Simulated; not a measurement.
## Geometry relaxation, with input and output: HfB

- system: HfB (2 atoms in the cell)
- method: DFT PBE, scalar-relativistic, plane waves, PAW, no spin polarisation

The structure derives from an entry of the Crystallography Open Database. It belongs to a series of runs on one base structure; here: film's bulk on the substrate's plane, third vector and atoms relaxed. Figures and captions count atoms from 1; the log counts them from 0 in places.

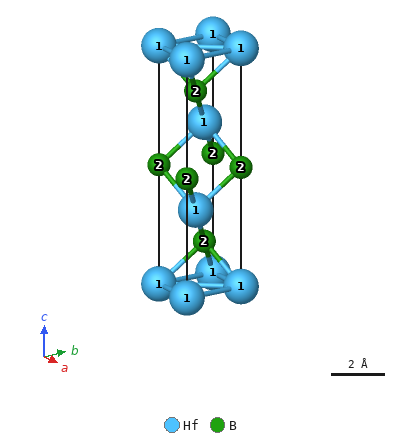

Fig. 1: The starting structure (ball-and-stick view of the cell 3 times as large as that of the calculation, set on its symmetry axes, seen slightly off an axis; atoms are numbered from 1 in the order of the input). An atom can appear more than once, as a periodic image. Near neighbours in the periodic cell (some may lie outside the picture): Hf has 6 B at 2.38 Å and 6 Hf at 3.16 Å; B has 6 Hf at 2.38 Å.

### Results in brief

| quantity | value |
| --- | --- |
| outcome | converged |
| space group (tolerance 0.01 Å) | R-3m (166) |
| electrons treated | 29 |
| free energy | −15877.8365 eV |
| Fermi energy | 18.688 eV |
| gap on the k-point mesh | none (metallic) |
| pressure | 14.69 GPa |
| final volume | 26.23 Å³ |
| largest force (length of the vector) at the end | under 0.001 eV/Å |
| final cell | a = 3.164 Å, b = 3.164 Å, c = 3.534 Å, α = 90.00°, β = 63.40°, γ = 120.00° |
| hardware | 2 threads of Intel Xeon @ 2.50GHz (Skylake/Cascade Lake), 189 GiB of memory available, shared host |
| wall time | 53 s (CPU time 1.7 min) |
| peak memory | 0.53 GiB |

### Notes

Warnings of the run: the k-point mesh lowers the symmetry that the run can use. Spin–orbit coupling is left out, which matters for Hf.

### Input
```yaml
crystal:
  lattice:
    - [3.1644852965, 0.0, 0.0]
    - [-1.5822426483, 2.7405246567, 0.0]
    - [1.5822426483, 0.9135082189, 3.0612027695]
  atoms:
    - { symbol: Hf, position: [0.0, 0.0, 0.0] }
    - { symbol: B, position: [0.0, 0.5, 0.5] }
basis:
  ecutwfc: 420
kpoints:
  mp_grid: { grid: [12, 12, 11] }
hamiltonian:
  xc: pbe
scf:
  occupations: { method: gaussian, width: 0.1 }
output:
  forces: true
  stress: true
  eigenvalues: true
relax:
  adjacent_minimum: "off"
  f_tol: 0.01
  max_steps: 50
  cell: { fix: [a, b, gamma], stress_tol: 0.1 }
```

Command:
```bash
dft run input.yaml --threads 2 --pin off --max-ram 5120MiB --backend cpu --events-out ev --progress --plain --runs-dir out
```

### The program's output
```
Warning: crystal.symmetry: narrowed to the stabiliser of the k-point mesh — unitary ops 12 → 4; excluded 8 operations that carry a point of the 12×12×11 mesh (shift [0, 0, 0]) off the mesh (the run samples exactly the mesh kpoints.mp_grid names, as under crystal.symmetry.detect: false, and its converged state has the mesh's symmetry, not the crystal's; ε∞, the Born charges and the force constants of a linear response (`dielectric:` by the response, `phonons.method: dfpt`) are averaged over those of the crystal's operations that the state keeps within a tolerance, where `mesh_tensors`, `unaveraged_element` or `gamma_mean_max_change_ev_ang2` stands beside them; a row that `dielectric.field_direction` solves alone is averaged likewise, with nothing beside; a Γ-centred mesh of equal divisions is mapped onto itself by every operation and keeps the whole group, as does a half-shifted one under kpoints.further_shifts: images)
Engine: dft, x86_64-unknown-linux-gnu
Pseudopotentials: kind: paw
Pseudopotential: Hf, paw, valence charge 26, recommended cutoff 420 eV (normal), Hf.paw
Pseudopotential: B, paw, valence charge 3, recommended cutoff 420 eV (normal), B.paw
Functional definition: PBE
  parameter kappa = 0.804
  parameter beta = 0.06672455060314922
  exchange = pbe_x(kappa = kappa, mu = beta*pi^2/3)
  correlation = pbe_c(beta = beta)
Crystal: 2 atoms, lattice volume = 26.548 Å³
Basis set: ecut = 420 eV, 497 PW (Γ), exchange–correlation on 48×48×48 points (8 copies of the dense FFT grid, shifted against one another)
Bands: 19, of which v1, the nominal top of the filled ones, is band 15 counted from 1 (14 counted from 0)
Symmetry: 4 space group operations
k-points: 433 of 1584
Non-local potential: Hf, projectors of the file, l = 0: 3, l = 1: 2, l = 2: 2, l = 3: 3
Non-local potential: B, projectors of the file, l = 0: 2, l = 1: 2, l = 2: 1
PAW form: soft (Blöchl's): semilocal exchange-correlation on the pseudo side does not see the compensation charge
PAW one-centre angular grid: Hf, 590 points (default); XC on 64 Gauss nodes
PAW one-centre angular grid: B, 110 points (default); XC on 64 Gauss nodes
Initial density: superposition of atomic densities (neutral atoms: chi_scale 0, normalization atom), corrected by the library's trained network
Initial wavefunctions: pseudopotential atomic-orbital guess
Functional: x = pbe(κ = 0.804, μ = 0.2195149727645171), c = pbe(β = 0.06672455060314922)
SCF iter   1: F=—  HF=-15877.833249 eV  |F-HF|=—  |Δ(HF+E_count)|=         —  Δρ=2.40e-3  dr2=1.03e-3  ethr=1.77e-3  ⟨swp⟩=4.7  Hψ=33184  notcnv=0
preconditioner: auto → Kerker (q_TF=auto, 2.769 Å⁻¹)  [metal: Δε(μ)=0.007 eV  Ē_g=17.845 eV  σ=0.100 eV  W_gap=0.04  n_scr=14 (ndim 8)  ℏωp=37.4 eV  f_vac=0.000  D(μ)=1.52/eV (n_scr^D=14)]
SCF iter   2: F=—  HF=-15877.833127 eV  |F-HF|=—  |Δ(HF+E_count)|=   1.22e-4  Δρ=1.52e-3  dr2=4.54e-4  ethr=3.55e-6  ⟨swp⟩=1.9  Hψ=13357  notcnv=0  defer=1
SCF iter   3: F=—  HF=-15877.833104 eV  |F-HF|=—  |Δ(HF+E_count)|=   2.29e-5  Δρ=2.41e-4  dr2=1.25e-5  ethr=1.56e-6  ⟨swp⟩=2.1  Hψ=10038  notcnv=0  defer=1
SCF iter   4: F=—  HF=-15877.833102 eV  |F-HF|=—  |Δ(HF+E_count)|=   1.91e-6  Δρ=9.26e-5  dr2=1.47e-6  ethr=4.30e-8  ⟨swp⟩=2.7  Hψ=15673  notcnv=0  defer=1
SCF iter   5: F=—  HF=-15877.833100 eV  |F-HF|=—  |Δ(HF+E_count)|=   1.96e-6  Δρ=4.88e-5  dr2=2.75e-7  ethr=5.07e-9  ⟨swp⟩=2.1  Hψ=14462  notcnv=0  defer=1
SCF iter   6: F=-15877.833100 eV  HF=-15877.833100 eV  |F-HF|=1.37e-8  |Δ(HF+E_count)|=   5.56e-8  Δρ=1.11e-5  dr2=1.31e-8  ethr=3.45e-10  ⟨swp⟩=5.8  Hψ=35366  notcnv=0
SCF 1 converged in 6 iterations: F = -15877.833100 eV  dr2 = 1.31e-8
  greatest PAW one-centre occupation: 0.998 electrons in one spin orbital (limit 2), on the Hf atom at site 0 (counted from 0), in its partial waves of l = 0
relax step   1: F+E_penalty+E_count = -15877.83310024 eV  Δ(F+E_penalty+E_count) = +0.000e0 eV  max|allowed force component| = 1.972e-31 eV/Å  Δτ_max = 0.0000 Å  P = +12.197 GPa  Ω = 26.548 Å³  fix = [a, b, gamma]  reactions: a +23.925, b +15.983 GPa; gamma -4.585 GPa/rad  (6 SCF iters, dr2 threshold 1.00e-7 eV, accepted)
Crystal: 2 atoms, lattice volume = 26.120 Å³
Initial density: handed on by an earlier stage of this run
Initial wavefunctions: those handed on with the density
iter 1 solved again at ethr=7.64e-6 eV; its pass at ethr=3.10e-3 eV (dr2=2.21e-3 eV) is discarded
SCF iter   1: F=—  HF=-15877.837021 eV  |F-HF|=—  |Δ(HF+E_count)|=         —  Δρ=2.54e-3  dr2=2.21e-3  ethr=7.64e-6  ⟨swp⟩=1.5  Hψ=47553  notcnv=0
preconditioner: auto → Kerker (q_TF=auto, 2.776 Å⁻¹)  [metal: Δε(μ)=0.005 eV  Ē_g=17.883 eV  σ=0.100 eV  W_gap=0.03  n_scr=14 (ndim 8)  ℏωp=37.8 eV  f_vac=0.000  D(μ)=1.44/eV (n_scr^D=14)]
SCF iter   2: F=—  HF=-15877.836541 eV  |F-HF|=—  |Δ(HF+E_count)|=   4.80e-4  Δρ=1.29e-3  dr2=5.37e-4  ethr=7.60e-6  ⟨swp⟩=2.5  Hψ=11734  notcnv=0
SCF iter   3: F=—  HF=-15877.836443 eV  |F-HF|=—  |Δ(HF+E_count)|=   9.81e-5  Δρ=4.16e-4  dr2=4.58e-5  ethr=1.85e-6  ⟨swp⟩=2.0  Hψ=12706  notcnv=0
SCF iter   4: F=—  HF=-15877.836385 eV  |F-HF|=—  |Δ(HF+E_count)|=   5.83e-5  Δρ=1.78e-4  dr2=7.73e-6  ethr=1.58e-7  ⟨swp⟩=2.0  Hψ=14517  notcnv=0
SCF iter   5: F=—  HF=-15877.836383 eV  |F-HF|=—  |Δ(HF+E_count)|=   1.98e-6  Δρ=3.54e-5  dr2=3.16e-7  ethr=2.67e-8  ⟨swp⟩=2.0  Hψ=14446  notcnv=0
SCF iter   6: F=-15877.836383 eV  HF=-15877.836383 eV  |F-HF|=4.28e-8  |Δ(HF+E_count)|=   3.56e-8  Δρ=1.30e-5  dr2=4.30e-8  ethr=6.90e-10  ⟨swp⟩=5.7  Hψ=38301  notcnv=0
SCF 2 converged in 6 iterations: F = -15877.836383 eV  dr2 = 4.30e-8
relax step   2: F+E_penalty+E_count = -15877.83638259 eV  Δ(F+E_penalty+E_count) = -3.282e-3 eV  max|allowed force component| = 1.775e-30 eV/Å  Δτ_max = 0.0000 Å  P = +15.633 GPa  Ω = 26.120 Å³  energy of the carried Pulay correction = +2.867e-4 eV  fix = [a, b, gamma]  reactions: a +27.358, b +18.341 GPa; gamma -5.206 GPa/rad  (6 SCF iters, dr2 threshold 2.00e-7 eV, accepted)
Crystal: 2 atoms, lattice volume = 26.234 Å³
iter 1 solved again at ethr=4.97e-7 eV; its pass at ethr=3.10e-3 eV (dr2=1.44e-4 eV) is discarded
SCF iter   1: F=—  HF=-15877.836751 eV  |F-HF|=—  |Δ(HF+E_count)|=         —  Δρ=6.64e-4  dr2=1.52e-4  ethr=4.97e-7  ⟨swp⟩=2.2  Hψ=45238  notcnv=0
preconditioner: auto → Kerker (q_TF=auto, 2.774 Å⁻¹)  [metal: Δε(μ)=0.004 eV  Ē_g=17.898 eV  σ=0.100 eV  W_gap=0.02  n_scr=14 (ndim 8)  ℏωp=37.7 eV  f_vac=0.000  D(μ)=1.46/eV (n_scr^D=14)]
SCF iter   2: F=—  HF=-15877.836716 eV  |F-HF|=—  |Δ(HF+E_count)|=   3.51e-5  Δρ=3.35e-4  dr2=3.57e-5  ethr=4.97e-7  ⟨swp⟩=2.5  Hψ=11904  notcnv=0
SCF iter   3: F=—  HF=-15877.836710 eV  |F-HF|=—  |Δ(HF+E_count)|=   6.15e-6  Δρ=1.08e-4  dr2=3.09e-6  ethr=1.23e-7  ⟨swp⟩=2.0  Hψ=12701  notcnv=0
SCF iter   4: F=—  HF=-15877.836707 eV  |F-HF|=—  |Δ(HF+E_count)|=   3.52e-6  Δρ=4.71e-5  dr2=5.23e-7  ethr=1.07e-8  ⟨swp⟩=2.0  Hψ=14517  notcnv=0
SCF iter   5: F=-15877.836706 eV  HF=-15877.836706 eV  |F-HF|=6.20e-8  |Δ(HF+E_count)|=   1.21e-7  Δρ=1.01e-5  dr2=2.56e-8  ethr=6.90e-10  ⟨swp⟩=5.1  Hψ=33841  notcnv=0
SCF 3 converged in 5 iterations: F = -15877.836706 eV  dr2 = 2.56e-8
relax step   3: F+E_penalty+E_count = -15877.83670634 eV  Δ(F+E_penalty+E_count) = -3.238e-4 eV  max|allowed force component| = 3.944e-31 eV/Å  Δτ_max = 0.0000 Å  P = +14.694 GPa  Ω = 26.234 Å³  energy of the carried Pulay correction = +2.101e-4 eV  fix = [a, b, gamma]  reactions: a +26.451, b +17.703 GPa; gamma -5.050 GPa/rad  (5 SCF iters, dr2 threshold 2.00e-7 eV, accepted)
Initial wavefunctions: pseudopotential atomic-orbital guess (no wavefunctions were taken with the density)
iter 1 solved again at ethr=6.63e-9 eV; its pass at ethr=3.10e-3 eV (dr2=1.92e-6 eV) is discarded
SCF iter   1: F=—  HF=-15877.836512 eV  |F-HF|=—  |Δ(HF+E_count)|=         —  Δρ=2.58e-5  dr2=4.00e-8  ethr=6.63e-9  ⟨swp⟩=3.8  Hψ=60585  notcnv=0
preconditioner: auto → Kerker (q_TF=auto, 2.774 Å⁻¹)  [metal: Δε(μ)=0.004 eV  Ē_g=17.892 eV  σ=0.100 eV  W_gap=0.02  n_scr=14 (ndim 8)  ℏωp=37.7 eV  f_vac=0.000  D(μ)=1.46/eV (n_scr^D=14)]
SCF iter   2: F=—  HF=-15877.836510 eV  |F-HF|=—  |Δ(HF+E_count)|=   2.05e-6  Δρ=1.51e-5  dr2=1.90e-8  ethr=1.38e-10  ⟨swp⟩=2.1  Hψ=13056  notcnv=0
SCF iter   3: F=—  HF=-15877.836510 eV  |F-HF|=—  |Δ(HF+E_count)|=   2.38e-8  Δρ=6.12e-6  dr2=2.64e-9  ethr=6.54e-11  ⟨swp⟩=2.0  Hψ=14506  notcnv=0
SCF iter   4: F=—  HF=-15877.836510 eV  |F-HF|=—  |Δ(HF+E_count)|=   5.60e-9  Δρ=1.21e-6  dr2=2.36e-10  ethr=9.10e-12  ⟨swp⟩=2.0  Hψ=14513  notcnv=0
SCF iter   5: F=-15877.836510 eV  HF=-15877.836510 eV  |F-HF|=9.09e-12  |Δ(HF+E_count)|=  4.55e-11  Δρ=2.02e-7  dr2=8.77e-12  ethr=1.00e-12  ⟨swp⟩=5.1  Hψ=32809  notcnv=0
SCF 4 converged in 5 iterations: F = -15877.836510 eV  dr2 = 8.77e-12
relax step   4: F+E_penalty+E_count = -15877.83650959 eV  Δ(F+E_penalty+E_count) = +1.968e-4 eV  max|allowed force component| = 3.550e-30 eV/Å  Δτ_max = 0.0000 Å  P = +14.689 GPa  Ω = 26.234 Å³  fix = [a, b, gamma]  reactions: a +26.449, b +17.702 GPa; gamma -5.050 GPa/rad  stress off target by 8.42e-2 GPa on what of the cell is left free  SCF on the basis re-selected at this cell (its energy is not comparable with the rows above)  (5 SCF iters)
```

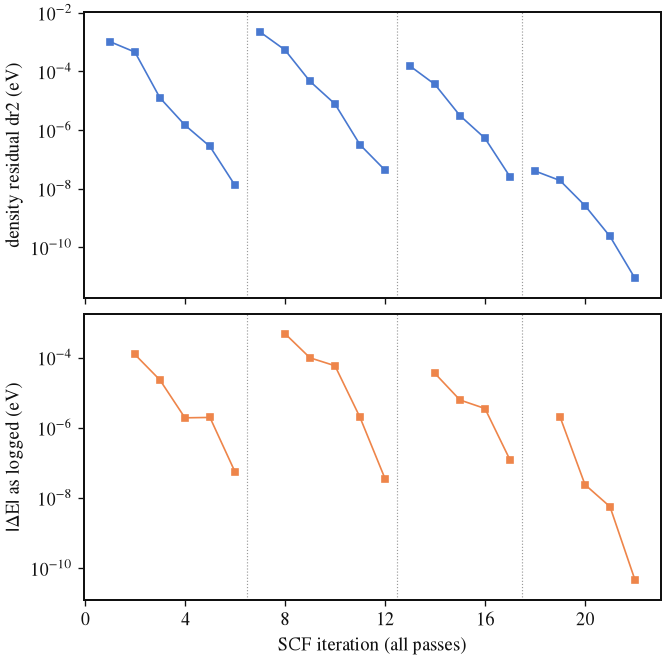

Fig. 2: Convergence of the self-consistent field: density residual dr2 and size of the energy change against the SCF iteration. The dotted lines part the SCF passes of the relaxation: geometry steps, rejected trials and re-solves on a re-selected basis. The passes take 6, 6, 5 and 5 iterations.

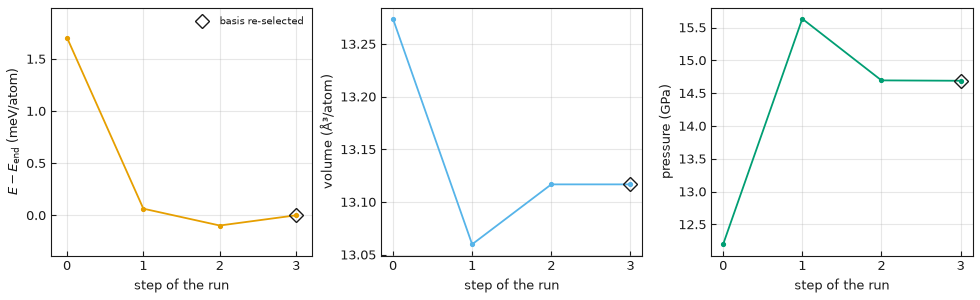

Fig. 3: Progress of the relaxation, step by step (the first geometry is step 0 here and step 1 in the log).

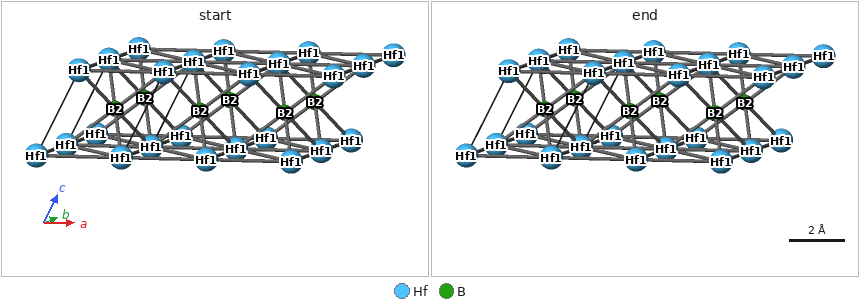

Fig. 4: Before (left) and after (right) the relaxation, at one scale (ball-and-stick view of the reduced cell, repeated 3 × 2 × 1, seen at an oblique angle). The atoms keep their places relative to the cell (all moves are under 0.005 Å). The volume changes by −1.2 %, with a = b stay at 3.164 Å, c 3.565 → 3.534 Å (−0.9 %), α 63.7° → 63.4°, β 63.7° → 63.4°. Among the contacts that change: Hf1–B2 2.383 → 2.372 Å. The space group stays R-3m (No. 166). The energy falls by 1.8 meV per atom in 2 geometry steps. All forces vanish by symmetry, so only the cell relaxes. The pressure goes from 12.20 to 14.69 GPa. A last SCF at the same geometry on a re-selected plane-wave basis shifts the energy by +0.1 meV per atom. (Atoms are counted from 1 in the order of the input.)

```
basis re-selected at this cell: Δ(F+E_penalty+E_count) = +1.968e-4 eV, ΔP = -0.006 GPa vs the last step (what re-selecting the basis moved, of the pressure what is left beyond the Pulay correction that the steps carried, after the strain that the cell walked since its last selection, with what the two solves' SCF thresholds leave and, on support functions, any second-order correction that the steps lacked; it is no measure of the basis error at this ecutwfc). This SCF's stress stands 8.42e-2 GPa from its target on what of the cell is left free (relax.cell.stress_tol is 1.00e-1 GPa) and its largest allowed force component is 3.55e-30 eV/Å (relax.f_tol is 1.00e-2 eV/Å): within both
SCF converged after 5 iterations
Free energy (F): -15877.836510 eV
Harris-Foulkes:  -15877.836510 eV  (|F-HF|=9.09e-12)
Internal energy: -15877.829219 eV  (E = F + TS)
E sigma→0 (E₀):  -15877.832864 eV
Entropy (-TS):   -0.007291 eV (-3.645 meV/atom)
Fermi energy:    18.688090 eV
--- Per-component energies (eV) ---
  E_band       = 78.756837
  E_kinetic    = 474.156741
  E_local      = -5203.419920  (includes V_loc(G=0)·N_el)
  E_nonlocal   = -1230.435970
  E_hartree    = 2463.696326
  E_xc         = -333.481735
  E_vxc        = -306.114885  (∫ρ·V_xc dr)
  E_paw        = -7007.577912  (= ΣΔE_a)
  E_vpaw       = 1417.178242  (= ΣTr[D̂ρ^β])
  E_aug_tail   = -0.000004  (compensation charges beyond the density's cutoff)
  E_ewald      = -5040.766746
  E_smearing   = -0.007291  (= −TS)
  E_closure    = -0.000000  (closes the sum)
  Σ components = -15877.836510   (vs F -15877.836510, Δ=0.00e0)
--- Forces (eV/Å), atoms counted from 1 ---
  atom   1  Hf     0.00000000     0.00000000    -0.00000000
  atom   2  B      0.00000000     0.00000000     0.00000000
  max |Σ_I F_I| component: 5.52e-30 eV/Å
--- Stress (GPa, compression-positive) ---
       22.049217      -0.045177       0.002504
       -0.045177      22.101383       0.001446
        0.002504       0.001446      -0.084122
  P = ⅓ Tr σ = 14.6888 GPa (146.888 kbar)
--- Band table (eV; the first three rows and the last of 433) ---
  k-point 0: bands = ["-41.7744", "-10.4235", "-10.1877", "-10.1870", "8.2336", "8.2445", "8.2584", "8.2586", "8.3142", "8.3143", "8.3389", "9.0257", "19.0533", "21.0321", "21.0326", "21.2837", "22.7459", "22.7467", "22.8360"]
  k-point 1: bands = ["-41.7732", "-10.4554", "-10.1895", "-10.1888", "8.2326", "8.2464", "8.2611", "8.2612", "8.3120", "8.3121", "8.3390", "9.2102", "18.4738", "20.6576", "20.6577", "21.7624", "22.1414", "22.1415", "24.1609"]
  k-point 2: bands = ["-41.7700", "-10.5398", "-10.1944", "-10.1937", "8.2305", "8.2517", "8.2680", "8.2681", "8.3064", "8.3065", "8.3391", "9.7415", "17.3864", "19.8156", "19.8158", "22.3310", "22.3313", "22.5432", "25.8146"]
  k-point 432: bands = ["-41.7252", "-10.9285", "-10.4152", "-10.3267", "8.2267", "8.2595", "8.2646", "8.2945", "8.3112", "8.3162", "8.3192", "13.6912", "14.3985", "16.2356", "17.8499", "22.5183", "25.7654", "26.3934", "26.7959"]
--- Relaxed structure (3 steps of the walk, 3 accepted, 1 SCFs on fresh bases) ---
  F+E_penalty+E_count = -15877.83650959 eV   max|allowed force component| = 3.550e-30 eV/Å   (the final SCF, on the basis selected at the relaxed cell)
  cell:  # Å, volume = 26.2335 Å³
    - [3.1644852961507723, -1.823148402883708e-10, -4.811446303127421e-5]
    - [-1.5822426482832757, 2.7405246566712322, 1.7228969860053666e-11]
    - [1.582196103970025, 0.9134813465380986, 3.024926752732728]
  atoms:
    - { symbol: Hf, position: [-8.388554388301157e-35, -4.1942771940843073e-35, 1.2582831582252924e-34] }
    - { symbol: B, position: [0.0, 0.4999999999999998, 0.4999999999999999] }
```

### Trajectory as extended XYZ (Å, eV, eV/Å), 4 frames, from step=1 to step=4
```
2
Lattice="3.1645 0.0000 0.0000 -1.5822 2.7405 0.0000 1.5822 0.9135 3.0612" Properties=species:S:1:pos:R:3:forces:R:3 step=1 energy=-15877.83310 pressure_GPa=12.20
Hf    0.0000    0.0000    0.0000    0.0000   0.0000   0.0000
B     0.0000    1.8270    1.5306    0.0000   0.0000   0.0000
2
Lattice="3.1645 0.0000 -0.0003 -1.5822 2.7405 0.0000 1.5819 0.9133 3.0116" Properties=species:S:1:pos:R:3:forces:R:3 step=2 energy=-15877.83638 pressure_GPa=15.63
Hf    0.0000    0.0000    0.0000    0.0000   0.0000   0.0000
B    -0.0002    1.8269    1.5058    0.0000   0.0000   0.0000
2
Lattice="3.1645 0.0000 -0.0000 -1.5822 2.7405 0.0000 1.5822 0.9135 3.0249" Properties=species:S:1:pos:R:3:forces:R:3 step=3 energy=-15877.83671 pressure_GPa=14.69
Hf    0.0000    0.0000    0.0000    0.0000   0.0000   0.0000
B     0.0000    1.8270    1.5125    0.0000   0.0000   0.0000
2
Lattice="3.1645 0.0000 -0.0000 -1.5822 2.7405 0.0000 1.5822 0.9135 3.0249" Properties=species:S:1:pos:R:3:forces:R:3 step=4 energy=-15877.83651 pressure_GPa=14.69
Hf    0.0000    0.0000    0.0000    0.0000   0.0000   0.0000
B     0.0000    1.8270    1.5125    0.0000   0.0000   0.0000
```
